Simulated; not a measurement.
System: a (100) slab cut from CdAu (Pmma), ended by CdAu planes, 12 atoms in the cell.

```cif
data_structure
_symmetry_space_group_name_H-M 'P 1'
_symmetry_Int_Tables_number 1
_cell_length_a 3.2771
_cell_length_b 4.9310
_cell_length_c 27.0234
_cell_angle_alpha 90.000
_cell_angle_beta 90.000
_cell_angle_gamma 90.000
_cell_volume 436.68
loop_
_atom_site_label
_atom_site_type_symbol
_atom_site_fract_x
_atom_site_fract_y
_atom_site_fract_z
_atom_site_occupancy
Cd1 Cd 0.00000 0.29630 0.27126 1
Au1 Au 0.50000 0.79562 0.27858 1
Cd2 Cd 0.00000 0.71964 0.36738 1
Au2 Au 0.50000 0.21601 0.36415 1
Cd3 Cd 0.00000 0.29591 0.45418 1
Au3 Au 0.50000 0.80065 0.45708 1
Cd4 Cd 0.00000 0.70409 0.54582 1
Au4 Au 0.50000 0.19935 0.54292 1
Cd5 Cd 0.00000 0.28036 0.63262 1
Au5 Au 0.50000 0.78399 0.63585 1
Cd6 Cd 0.00000 0.70370 0.72874 1
Au6 Au 0.50000 0.20438 0.72142 1
```

Level of theory: DFT PBE, spin-orbit coupling, plane waves, PAW, 11×7×1 k mesh, 420 eV cutoff.

What does the calculation give for the electronic structure? The path is X–Γ–Y–S–Γ.

A metal: 12 spinor bands cross the Fermi level along this path (the two partners of a degenerate pair count as two). Bands cross the Fermi level on every line of the path. At Γ the nearest levels lie 0.41 eV below and 0.41 eV above the Fermi level.

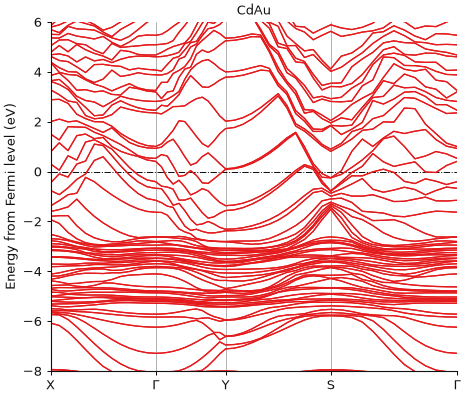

Band structure. Energies are counted from the Fermi level.

Time and hardware: the PBE single point with spin-orbit coupling behind this (12 atoms in its input) took 37 min (wall time) on 4 threads of Arm Neoverse V1, with a peak memory of 9.1 GiB. Command: `dft run input.yaml --threads 4 --pin off --max-ram 10240MiB --backend cpu --events-out ev --progress --plain --runs-dir out`. The host was shared with other jobs. The program was a development build.
